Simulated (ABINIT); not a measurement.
# CsI (Pm-3m): G0W0 in ABINIT against the exchange cutoff, part 2 of 2

How does the gap of CsI (Pm-3m) converge in the exchange cutoff?

ABINIT 10.8.3; PBE and many-body steps on it, plane waves. Known limits of the many-body steps: not at the basis limit; no spin-orbit coupling.

So far. Step 2 (Screening, 4×4×4 mesh, 118 bands, screening to 130.6 eV): Local fields lower ε∞ by 18 %.

## (5) 12.4 Ha

Level of this step: G0W0 on PBE, plane waves, norm-conserving pseudopotentials (ABINIT).

The self-energy is evaluated for the states that the input lists, and the levels follow from it, in one-shot runs by the linearised quasiparticle equation.

The input, run.abi:

```
acell 3*1.0 Angstrom
rprim 
  4.566700000000 0.000000000000 0.000000000000
  0.000000000000 4.566700000000 0.000000000000
  0.000000000000 0.000000000000 4.566700000000
ntypat 2
znucl 55 53
natom 2
typat 1 2
xred 
  0.000000000000 0.000000000000 0.000000000000
  0.500000000000 0.500000000000 0.500000000000
pp_dirpath "pseudos"
pseudos "Cs.upf, I.upf"
ecut 31
ngkpt 4 4 4
nshiftk 1
shiftk 0 0 0
kptopt 1
chksymbreak 0
istwfk *1
occopt 1
irdwfk 1
optdriver 4
nband 118
gwcalctyp 0
ecutsigx 12.4
symsigma 1
nkptgw 2
kptgw 
  0.5000000000 0.5000000000 0.0000000000
  0.0000000000 0.0000000000 0.0000000000
bdgw 
  6 10
  6 11
ecuteps 4.8
irdscr 1
ppmodel 1
indata_prefix "in"
outdata_prefix "out"
tmpdata_prefix "tmp"
```

The run is started by

```
$ OMP_NUM_THREADS=1 mpirun -n 4 abinit run.abi > log
```

The log of the run:

```text
.Version 10.8.3 of ABINIT. v10.8.2 released Aug 2026.

 Symmetries : space group Pm -3 m (#221); Bravais cP (primitive cubic)
[... echo of the input left out ...]
== DATASET  1 ==================================================================
-   mpi_nproc: 4, omp_nthreads: 1 (-1 if OMP is not activated)

--- !DatasetInfo
iteration_state: {dtset: 1, }
dimensions: {natom: 2, nkpt: 10, mband: 118, nsppol: 1, nspinor: 1, nspden: 1, mpw: 5400, }
cutoff_energies: {ecut:  31.0, pawecutdg:  -1.0, }
[...]
Band     E0 <VxcDFT>   SigX SigC(E0)      Z dSigC/dE  Sig(E)    E-E0       E
[...]
10   5.570  -6.929  -3.251  -2.999   0.841  -0.190  -6.358   0.571   6.141
       11   5.570  -6.929  -3.251  -2.999   0.841  -0.190  -6.358   0.571   6.141

== END DATASET(S) ==============================================================
================================================================================

 -outvars: echo values of variables after computation  --------
           etotal      0.0000000000E+00
            nband         118
             nkpt          10
          spgroup         221
 [... the other variables as echoed above ...]

 Calculation completed.
```

Elapsed: 23 s, on 4 MPI ranks of Intel Xeon Platinum 8488C (Sapphire Rapids), shared host; peak memory 1.4 GiB; 91 s of CPU time.

Numbers from this step:

```
G0W0 gap on the points computed              : 5.596 eV
starting gap on the mesh                     : 3.883 eV
k of the valence top                         : 0.5, 0.5, 0
k of the conduction bottom                   : 0, 0, 0
least direct G0W0 gap on the computed points : 5.694 eV
```

The gap on the mesh goes from 3.88 eV to 5.60 eV, a correction of +1.71 eV.

## (6) 21.7 Ha

Changes to run.abi since step 5:

```diff
@@ -26,3 +26,3 @@
 gwcalctyp 0
-ecutsigx 12.4
+ecutsigx 21.7
 symsigma 1
```

The log of the run:

```text
.Version 10.8.3 of ABINIT. v10.8.2 released Aug 2026.

 Symmetries : space group Pm -3 m (#221); Bravais cP (primitive cubic)
[... echo of the input left out ...]
== DATASET  1 ==================================================================
-   mpi_nproc: 4, omp_nthreads: 1 (-1 if OMP is not activated)

--- !DatasetInfo
iteration_state: {dtset: 1, }
dimensions: {natom: 2, nkpt: 10, mband: 118, nsppol: 1, nspinor: 1, nspden: 1, mpw: 5400, }
cutoff_energies: {ecut:  31.0, pawecutdg:  -1.0, }
[...]
Band     E0 <VxcDFT>   SigX SigC(E0)      Z dSigC/dE  Sig(E)    E-E0       E
[...]
10   5.570  -6.929  -3.251  -2.999   0.841  -0.190  -6.358   0.571   6.141
       11   5.570  -6.929  -3.251  -2.999   0.841  -0.190  -6.358   0.571   6.141

== END DATASET(S) ==============================================================
================================================================================

 -outvars: echo values of variables after computation  --------
           etotal      0.0000000000E+00
            nband         118
             nkpt          10
          spgroup         221
 [... the other variables as echoed above ...]

 Calculation completed.
```

Run time: 23 s. Hardware: 4 MPI ranks; peak memory 1.4 GiB; 92 s of CPU time.

This step gave:

```
G0W0 gap on the points computed              : 5.596 eV
starting gap on the mesh                     : 3.883 eV
k of the valence top                         : 0.5, 0.5, 0
k of the conduction bottom                   : 0, 0, 0
least direct G0W0 gap on the computed points : 5.694 eV
```

Against the run before, the gap moves by +0.000 eV.

## (7) 31 Ha

Changes to run.abi since step 6:

```diff
@@ -26,3 +26,3 @@
 gwcalctyp 0
-ecutsigx 21.7
+ecutsigx 31
 symsigma 1
```

The log of the run:

```text
.Version 10.8.3 of ABINIT. v10.8.2 released Aug 2026.

 Symmetries : space group Pm -3 m (#221); Bravais cP (primitive cubic)
[... echo of the input left out ...]
== DATASET  1 ==================================================================
-   mpi_nproc: 4, omp_nthreads: 1 (-1 if OMP is not activated)

--- !DatasetInfo
iteration_state: {dtset: 1, }
dimensions: {natom: 2, nkpt: 10, mband: 118, nsppol: 1, nspinor: 1, nspden: 1, mpw: 5400, }
cutoff_energies: {ecut:  31.0, pawecutdg:  -1.0, }
[...]
Band     E0 <VxcDFT>   SigX SigC(E0)      Z dSigC/dE  Sig(E)    E-E0       E
[...]
10   5.570  -6.929  -3.251  -2.999   0.841  -0.190  -6.358   0.571   6.141
       11   5.570  -6.929  -3.251  -2.999   0.841  -0.190  -6.358   0.571   6.141

== END DATASET(S) ==============================================================
================================================================================

 -outvars: echo values of variables after computation  --------
           etotal      0.0000000000E+00
            nband         118
             nkpt          10
          spgroup         221
 [... the other variables as echoed above ...]

 Calculation completed.
```

The job ended after 23 s (4 MPI ranks; peak memory 1.4 GiB).

Numbers from this step:

- G0W0 gap on the points computed: 5.596 eV
- starting gap on the mesh: 3.883 eV
- k of the valence top: 0.5, 0.5, 0
- k of the conduction bottom: 0, 0, 0
- least direct G0W0 gap on the computed points: 5.694 eV

Against the run before, the gap moves by +0.000 eV.

## (8) The runs together

Times are wall times on 4 MPI ranks of Intel Xeon Platinum 8488C (Sapphire Rapids), shared host, good to a factor of about two. A run's time includes the screening step that it read.

```tsv
run	mesh	bands	screening cutoff (eV)	DFT gap (eV)	gap on the mesh (eV)	direct (eV)	ε∞ used	time
3.1 Ha	4×4×4	118	130.6	3.883	5.566	5.656	3.12	46 s
6.2 Ha	4×4×4	118	130.6	3.883	5.602	5.699	3.12	60 s
12.4 Ha	4×4×4	118	130.6	3.883	5.596	5.694	3.12	61 s
21.7 Ha	4×4×4	118	130.6	3.883	5.596	5.694	3.12	61 s
31 Ha	4×4×4	118	130.6	3.883	5.596	5.694	3.12	61 s
```

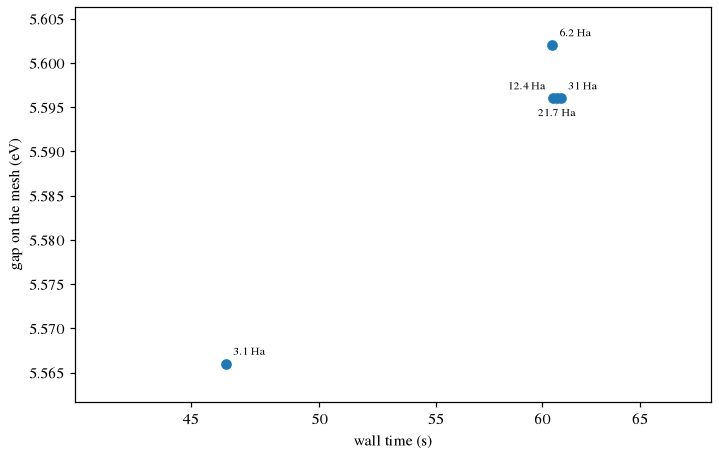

Result against wall time.

## (9) What came out

```
3.1 Ha       : 5.566 eV
6.2 Ha       : 5.602 eV
12.4 Ha      : 5.596 eV
21.7 Ha      : 5.596 eV
31 Ha        : 5.596 eV
known limits : not at the basis limit; no spin-orbit coupling
```

In words: The setting moved: exchange cutoff. From 3.1 Ha to 31 Ha the gap moves by +0.03 eV. It holds to 0.03 eV from 3.1 Ha on. Bands and screening cutoff are coupled, so a series along one setting does not show full convergence. Below the screening cutoff the correlation part is cut too. Bands and cutoff are finite, so the gap is not at the basis limit. The miss can reach some tenths of an eV and take either sign; the mesh is an error of its own. In the G0W0 runs levels were corrected at 2 k points alone, so a gap called «on the mesh» is the least over those, and an edge elsewhere would be missed. The many-body steps are scalar-relativistic: spin-orbit coupling is not in them.

[Paths, hosts, dates, memory and timing lines, banners, echoed tables and standing remarks are left out of the program output.]

[Logs are printed without paths, hosts, clocks, repeated set-up lines and the standing remarks that a program may print on its own settings, such as how far it seeks lower states.]

[Runs of the session that timed out or met a known fault of the program may be left out.]

[Hosts, paths, dates, database ids (printed as entryN), source tags and the programs' standing remarks are cut or masked in the printed files.]

[G0W0 gaps are taken among the corrected bands and points alone; a level outside them can change the order at an edge.]

[Where the unnamed code stands beside ABINIT at settings called matched, ABINIT's density can come from a denser mesh and the files from another edition; pairs whose starting gaps differed by over 0.03 eV were left out, so agreement reads better than it is.]
